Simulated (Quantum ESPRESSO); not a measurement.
# Run report: ErSi₂, band-structure run (part 1 of 3)

The run: band-structure run of ErSi₂ (3 atoms in the cell). Method and program: Kohn-Sham DFT of a periodic cell, PBEsol, SSSP 1.3 efficiency PBE, spin-polarised (Quantum ESPRESSO 7.5).

The structure derives from a Materials Project entry.

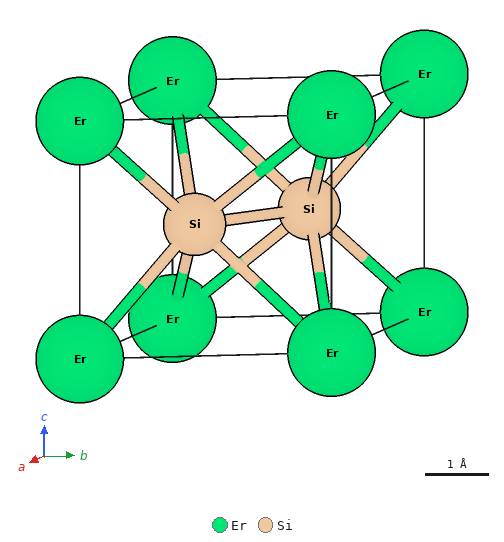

Figure 1. The structure (ball-and-stick view of the cell of the calculation, seen slightly off an axis). Near neighbours in the crystal (not all of them lie inside the picture): Er has 12 Si at 3.04 Å; Si has 6 Er at 3.04 Å and 3 Si at 2.35 Å.

### The input
```
&CONTROL
  calculation = 'scf'
  prefix = 'pwscf'
  outdir = './tmp'
  pseudo_dir = './pseudo'
  tprnfor = .true.
  tstress = .true.
  disk_io = 'low'
/
&SYSTEM
  ibrav = 0
  celldm(1) = 8
  nat = 3
  ntyp = 2
  ecutwfc = 55
  ecutrho = 440
  nbnd = 25
  input_dft = 'pbesol'
  occupations = 'smearing'
  smearing = 'fd'
  degauss = 0.00367493
  nspin = 2
  starting_magnetization(1) = 0.1364
  starting_magnetization(2) = 0
/
&ELECTRONS
  conv_thr = 6d-10
  electron_maxstep = 120
  mixing_beta = 0.3
/
ATOMIC_SPECIES
Er   167.2590 Er.paw.z_22.atompaw.wentzcovitch.v1.2.upf
Si    28.0850 Si.pbe-n-rrkjus_psl.1.0.0.UPF
CELL_PARAMETERS alat
  0.9614148441537   0.0000000000000   0.0000000000000
 -0.4807074220769   0.8326096786144   0.0000000000000
  0.0000000000000   0.0000000000000   0.9121535093628
ATOMIC_POSITIONS crystal
Er     0.0000000000    0.0000000000    0.0000000000
Si     0.3333333333    0.6666666667    0.5000000000
Si     0.6666666667    0.3333333333    0.5000000000
K_POINTS automatic
8 8 7 0 0 0
```

### File bands.in
```
&CONTROL
  calculation = 'bands'
  prefix = 'pwscf'
  outdir = './tmp'
  pseudo_dir = './pseudo'
  disk_io = 'low'
  verbosity = 'high'
/
&SYSTEM
  ibrav = 0
  celldm(1) = 8
  nat = 3
  ntyp = 2
  ecutwfc = 55
  ecutrho = 440
  nbnd = 25
  input_dft = 'pbesol'
  occupations = 'smearing'
  smearing = 'fd'
  degauss = 0.00367493
  nspin = 2
  starting_magnetization(1) = 0.1364
  starting_magnetization(2) = 0
/
&ELECTRONS
  conv_thr = 1d-08
  electron_maxstep = 120
  mixing_beta = 0.3
  diago_full_acc = .true.
  startingwfc = 'random'
/
ATOMIC_SPECIES
Er   167.2590 Er.paw.z_22.atompaw.wentzcovitch.v1.2.upf
Si    28.0850 Si.pbe-n-rrkjus_psl.1.0.0.UPF
CELL_PARAMETERS alat
  0.9614148441537   0.0000000000000   0.0000000000000
 -0.4807074220769   0.8326096786144   0.0000000000000
  0.0000000000000   0.0000000000000   0.9121535093628
ATOMIC_POSITIONS crystal
Er     0.0000000000    0.0000000000    0.0000000000
Si     0.3333333333    0.6666666667    0.5000000000
Si     0.6666666667    0.3333333333    0.5000000000
K_POINTS crystal
60
 0.0000000000  0.0000000000  0.0000000000 1
 0.0833333333  0.0000000000  0.0000000000 1
 0.1666666667  0.0000000000  0.0000000000 1
 0.2500000000  0.0000000000  0.0000000000 1
 0.3333333333  0.0000000000  0.0000000000 1
 0.4166666667  0.0000000000  0.0000000000 1
 0.5000000000  0.0000000000  0.0000000000 1
 0.4444444444  0.1111111111  0.0000000000 1
 0.3888888889  0.2222222222  0.0000000000 1
 0.3333333333  0.3333333333  0.0000000000 1
 0.2916666667  0.2916666667  0.0000000000 1
 0.2500000000  0.2500000000  0.0000000000 1
 0.2083333333  0.2083333333  0.0000000000 1
 0.1666666667  0.1666666667  0.0000000000 1
 0.1250000000  0.1250000000  0.0000000000 1
 0.0833333333  0.0833333333  0.0000000000 1
 0.0416666667  0.0416666667  0.0000000000 1
 0.0000000000  0.0000000000  0.0000000000 1
 0.0000000000  0.0000000000  0.0833333333 1
 0.0000000000  0.0000000000  0.1666666667 1
 0.0000000000  0.0000000000  0.2500000000 1
 0.0000000000  0.0000000000  0.3333333333 1
 0.0000000000  0.0000000000  0.4166666667 1
 0.0000000000  0.0000000000  0.5000000000 1
 0.0714285714  0.0000000000  0.5000000000 1
 0.1428571429  0.0000000000  0.5000000000 1
 0.2142857143  0.0000000000  0.5000000000 1
 0.2857142857  0.0000000000  0.5000000000 1
 0.3571428571  0.0000000000  0.5000000000 1
 0.4285714286  0.0000000000  0.5000000000 1
 0.5000000000  0.0000000000  0.5000000000 1
 0.4583333333  0.0833333333  0.5000000000 1
 0.4166666667  0.1666666667  0.5000000000 1
 0.3750000000  0.2500000000  0.5000000000 1
 0.3333333333  0.3333333333  0.5000000000 1
 0.2962962963  0.2962962963  0.5000000000 1
 0.2592592593  0.2592592593  0.5000000000 1
 0.2222222222  0.2222222222  0.5000000000 1
 0.1851851852  0.1851851852  0.5000000000 1
 0.1481481481  0.1481481481  0.5000000000 1
 0.1111111111  0.1111111111  0.5000000000 1
 0.0740740741  0.0740740741  0.5000000000 1
 0.0370370370  0.0370370370  0.5000000000 1
 0.0000000000  0.0000000000  0.5000000000 1
 0.5000000000  0.0000000000  0.5000000000 1
 0.5000000000  0.0000000000  0.4285714286 1
 0.5000000000  0.0000000000  0.3571428571 1
 0.5000000000  0.0000000000  0.2857142857 1
 0.5000000000  0.0000000000  0.2142857143 1
 0.5000000000  0.0000000000  0.1428571429 1
 0.5000000000  0.0000000000  0.0714285714 1
 0.5000000000  0.0000000000  0.0000000000 1
 0.3333333333  0.3333333333  0.0000000000 1
 0.3333333333  0.3333333333  0.0714285714 1
 0.3333333333  0.3333333333  0.1428571429 1
 0.3333333333  0.3333333333  0.2142857143 1
 0.3333333333  0.3333333333  0.2857142857 1
 0.3333333333  0.3333333333  0.3571428571 1
 0.3333333333  0.3333333333  0.4285714286 1
 0.3333333333  0.3333333333  0.5000000000 1
```

Run on 2 threads of AMD EPYC (Zen 3), 32 GiB of memory available, shared host.

Launched with:
```bash
OMP_NUM_THREADS=1 mpirun -n 2 pw.x -nk 2 -in pw.in > pw.out
OMP_NUM_THREADS=1 mpirun -n 2 pw.x -nk 2 -in bands.in > bands.out
```

### Output
```
This program is part of the open-source Quantum ESPRESSO suite
     for quantum simulation of materials; please cite
         "P. Giannozzi et al., J. Phys.:Condens. Matter 21 395502 (2009);
         "P. Giannozzi et al., J. Phys.:Condens. Matter 29 465901 (2017);
         "P. Giannozzi et al., J. Chem. Phys. 152 154105 (2020);
          URL
     in publications or presentations arising from this work. More details at

     file Er.paw.z_22.atompaw.wentzcovitch.v1.2.upf: wavefunction(s)  6S 0P 5D 0D 4F 0F renormalized

     IMPORTANT: XC functional enforced from input :
     Exchange-correlation= PBESOL
                           (   1   4  10   8   0   0   0)
     Any further DFT definition will be discarded
     Please, verify this is what you really want

     Message from routine setup:
     using ibrav=0 with symmetry is DISCOURAGED, use correct ibrav instead

     K-points division:     npool     =       2
     Subspace diagonalization in iterative solution of the eigenvalue problem:
     a serial algorithm will be used

     G-vector sticks info
     --------------------
     sticks:   dense  smooth     PW     G-vecs:    dense   smooth      PW
     Sum        1789     913    253                58381    20495    3271

     Using Slab Decomposition

     bravais-lattice index     =            0
     lattice parameter (alat)  =       8.0000  a.u.
     unit-cell volume          =     373.8438 (a.u.)^3
     number of atoms/cell      =            3
     number of atomic types    =            2
     number of electrons       =        30.00
     number of Kohn-Sham states=           25
     kinetic-energy cutoff     =      55.0000  Ry
     charge density cutoff     =     440.0000  Ry
     scf convergence threshold =      6.0E-10
     mixing beta               =       0.3000
     number of iterations used =            8  plain     mixing
     Exchange-correlation= PBESOL
                           (   1   4  10   8   0   0   0)

     celldm(1)=   8.000000  celldm(2)=   0.000000  celldm(3)=   0.000000
     celldm(4)=   0.000000  celldm(5)=   0.000000  celldm(6)=   0.000000

     crystal axes: (cart. coord. in units of alat)
               a(1) = (   0.961415   0.000000   0.000000 )
               a(2) = (  -0.480707   0.832610   0.000000 )
               a(3) = (   0.000000   0.000000   0.912154 )

     reciprocal axes: (cart. coord. in units 2 pi/alat)
               b(1) = (  1.040134  0.600521 -0.000000 )
               b(2) = (  0.000000  1.201043  0.000000 )
               b(3) = (  0.000000 -0.000000  1.096307 )

     PseudoPot. # 1 for Er read from file:
     Er.paw.z_22.atompaw.wentzcovitch.v1.2.upf
     Pseudo is Projector augmented-wave + core cor, Zval = 22.0
     Generated using ATOMPAW code
     Shape of augmentation charge: BESSEL
     Using radial grid of 1114 points,  8 beta functions with:
                l(1) =   0
                l(2) =   0
                l(3) =   1
                l(4) =   1
                l(5) =   2
                l(6) =   2
                l(7) =   3
                l(8) =   3
     Q(r) pseudized with 0 coefficients

     PseudoPot. # 2 for Si read from file:
     Si.pbe-n-rrkjus_psl.1.0.0.UPF
     Pseudo is Ultrasoft + core correction, Zval =  4.0
     Generated using "atomic" code by A. Dal Corso  v.5.1
     Using radial grid of 1141 points,  6 beta functions with:
                l(1) =   0
                l(2) =   0
                l(3) =   1
                l(4) =   1
                l(5) =   2
                l(6) =   2
     Q(r) pseudized with 0 coefficients

     atomic species   valence    mass     pseudopotential
     Er               22.00   167.25900     Er( 1.00)
     Si                4.00    28.08500     Si( 1.00)

     Starting magnetic structure
     atomic species   magnetization
     Er              0.136
     Si              0.000

     24 Sym. Ops., with inversion, found

   Cartesian axes

     site n.     atom                  positions (alat units)
         1        Er     tau(   1) = (   0.0000000   0.0000000   0.0000000  )
         2        Si     tau(   2) = (  -0.0000000   0.5550731   0.4560768  )
         3        Si     tau(   3) = (   0.4807074   0.2775366   0.4560768  )

     number of k points=    40  Fermi-Dirac smearing, width (Ry)=  0.0037
                       cart. coord. in units 2pi/alat
        k(    1) = (   0.0000000   0.0000000   0.0000000), wk =   0.0022321
        k(    2) = (   0.0000000   0.0000000   0.1566152), wk =   0.0044643
        k(    3) = (   0.0000000   0.0000000   0.3132305), wk =   0.0044643
        k(    4) = (   0.0000000   0.0000000   0.4698457), wk =   0.0044643
        k(    5) = (   0.0000000   0.1501304   0.0000000), wk =   0.0133929
        k(    6) = (   0.0000000   0.1501304   0.1566152), wk =   0.0267857
        k(    7) = (   0.0000000   0.1501304   0.3132305), wk =   0.0267857
        k(    8) = (   0.0000000   0.1501304   0.4698457), wk =   0.0267857
        k(    9) = (   0.0000000   0.3002607   0.0000000), wk =   0.0133929
        k(   10) = (   0.0000000   0.3002607   0.1566152), wk =   0.0267857
        k(   11) = (   0.0000000   0.3002607   0.3132305), wk =   0.0267857
        k(   12) = (   0.0000000   0.3002607   0.4698457), wk =   0.0267857
        k(   13) = (   0.0000000   0.4503911   0.0000000), wk =   0.0133929
        k(   14) = (   0.0000000   0.4503911   0.1566152), wk =   0.0267857
        k(   15) = (   0.0000000   0.4503911   0.3132305), wk =   0.0267857
        k(   16) = (   0.0000000   0.4503911   0.4698457), wk =   0.0267857
        k(   17) = (   0.0000000  -0.6005215   0.0000000), wk =   0.0066964
        k(   18) = (   0.0000000  -0.6005215   0.1566152), wk =   0.0133929
        k(   19) = (   0.0000000  -0.6005215   0.3132305), wk =   0.0133929
        k(   20) = (   0.0000000  -0.6005215   0.4698457), wk =   0.0133929
        k(   21) = (   0.1300167   0.2251956   0.0000000), wk =   0.0133929
        k(   22) = (   0.1300167   0.2251956   0.1566152), wk =   0.0267857
        k(   23) = (   0.1300167   0.2251956   0.3132305), wk =   0.0267857
        k(   24) = (   0.1300167   0.2251956   0.4698457), wk =   0.0267857
        k(   25) = (   0.1300167   0.3753259   0.0000000), wk =   0.0267857
        k(   26) = (   0.1300167   0.3753259   0.1566152), wk =   0.0535714
        k(   27) = (   0.1300167   0.3753259   0.3132305), wk =   0.0535714
        k(   28) = (   0.1300167   0.3753259   0.4698457), wk =   0.0535714
        k(   29) = (   0.1300167   0.5254563   0.0000000), wk =   0.0267857
        k(   30) = (   0.1300167   0.5254563   0.1566152), wk =   0.0535714
        k(   31) = (   0.1300167   0.5254563   0.3132305), wk =   0.0535714
        k(   32) = (   0.1300167   0.5254563   0.4698457), wk =   0.0535714
        k(   33) = (   0.2600334   0.4503911   0.0000000), wk =   0.0133929
        k(   34) = (   0.2600334   0.4503911   0.1566152), wk =   0.0267857
        k(   35) = (   0.2600334   0.4503911   0.3132305), wk =   0.0267857
        k(   36) = (   0.2600334   0.4503911   0.4698457), wk =   0.0267857
        k(   37) = (   0.2600334   0.6005215   0.0000000), wk =   0.0133929
        k(   38) = (   0.2600334   0.6005215   0.1566152), wk =   0.0267857
        k(   39) = (   0.2600334   0.6005215   0.3132305), wk =   0.0267857
        k(   40) = (   0.2600334   0.6005215   0.4698457), wk =   0.0267857

     Dense  grid:    58381 G-vectors     FFT dimensions: (  54,  54,  50)

     Smooth grid:    20495 G-vectors     FFT dimensions: (  40,  40,  36)

     Generating pointlists ...
     new r_m :   0.2963 (alat units)  2.3708 (a.u.) for type    1
     new r_m :   0.2290 (alat units)  1.8317 (a.u.) for type    2

     Initial potential from superposition of free atoms

     starting charge      29.9947, renormalised to      30.0000
     Starting wfcs are   40 randomized atomic wfcs
     Checking if some PAW data can be deallocated...

     Self-consistent Calculation

     iteration #  1     ecut=    55.00 Ry     beta= 0.30
     Davidson diagonalization with overlap
     ethr =  1.00E-02,  avg # of iterations =  5.7

     total energy              =    -898.14979701 Ry
     estimated scf accuracy    <       3.27508132 Ry

     total magnetization       =     0.43 Bohr mag/cell
     absolute magnetization    =     0.46 Bohr mag/cell

     iteration #  2     ecut=    55.00 Ry     beta= 0.30
     Davidson diagonalization with overlap
     ethr =  1.00E-02,  avg # of iterations =  3.0

     total energy              =    -897.17373294 Ry
     estimated scf accuracy    <      85.76548401 Ry

     total magnetization       =     0.33 Bohr mag/cell
     absolute magnetization    =     0.38 Bohr mag/cell

     iteration #  3     ecut=    55.00 Ry     beta= 0.30
     Davidson diagonalization with overlap
     ethr =  1.00E-02,  avg # of iterations =  2.6

     total energy              =    -900.30438440 Ry
     estimated scf accuracy    <       1.08091472 Ry

     total magnetization       =     3.32 Bohr mag/cell
     absolute magnetization    =     3.33 Bohr mag/cell

     iteration #  4     ecut=    55.00 Ry     beta= 0.30
     Davidson diagonalization with overlap
     ethr =  3.60E-03,  avg # of iterations =  1.6

     total energy              =    -900.37442061 Ry
     estimated scf accuracy    <       0.01526735 Ry

     total magnetization       =     2.19 Bohr mag/cell
     absolute magnetization    =     2.40 Bohr mag/cell

     iteration #  5     ecut=    55.00 Ry     beta= 0.30
     Davidson diagonalization with overlap
     ethr =  5.09E-05,  avg # of iterations =  5.1

     total energy              =    -900.39159557 Ry
     estimated scf accuracy    <       0.08447610 Ry

     total magnetization       =     2.43 Bohr mag/cell
     absolute magnetization    =     2.72 Bohr mag/cell

     iteration #  6     ecut=    55.00 Ry     beta= 0.30
     Davidson diagonalization with overlap
     ethr =  5.09E-05,  avg # of iterations =  1.0

     total energy              =    -900.39755435 Ry
     estimated scf accuracy    <       0.12088895 Ry

     total magnetization       =     2.54 Bohr mag/cell
     absolute magnetization    =     2.83 Bohr mag/cell

     iteration #  7     ecut=    55.00 Ry     beta= 0.30
     Davidson diagonalization with overlap
     ethr =  5.09E-05,  avg # of iterations =  1.3

     total energy              =    -900.39573605 Ry
     estimated scf accuracy    <       0.06942562 Ry

     total magnetization       =     2.44 Bohr mag/cell
     absolute magnetization    =     2.86 Bohr mag/cell

     iteration #  8     ecut=    55.00 Ry     beta= 0.30
     Davidson diagonalization with overlap
     ethr =  5.09E-05,  avg # of iterations =  1.0

     total energy              =    -900.39993113 Ry
     estimated scf accuracy    <       0.00194239 Ry

     total magnetization       =     2.21 Bohr mag/cell
     absolute magnetization    =     2.64 Bohr mag/cell

     iteration #  9     ecut=    55.00 Ry     beta= 0.30
     Davidson diagonalization with overlap
     ethr =  6.47E-06,  avg # of iterations =  3.7

     total energy              =    -900.40135074 Ry
     estimated scf accuracy    <       0.01002822 Ry

     total magnetization       =     2.11 Bohr mag/cell
     absolute magnetization    =     2.51 Bohr mag/cell

     iteration # 10     ecut=    55.00 Ry     beta= 0.30
     Davidson diagonalization with overlap
     ethr =  6.47E-06,  avg # of iterations =  1.1

     total energy              =    -900.40164224 Ry
     estimated scf accuracy    <       0.00114929 Ry

     total magnetization       =     2.18 Bohr mag/cell
     absolute magnetization    =     2.58 Bohr mag/cell
```

The PBEsol band structure behind this (3 atoms in its input) took 2.9 min on 2 MPI ranks of AMD EPYC 7R13 (Zen 3). The machine was shared with other jobs, which can slow a run.
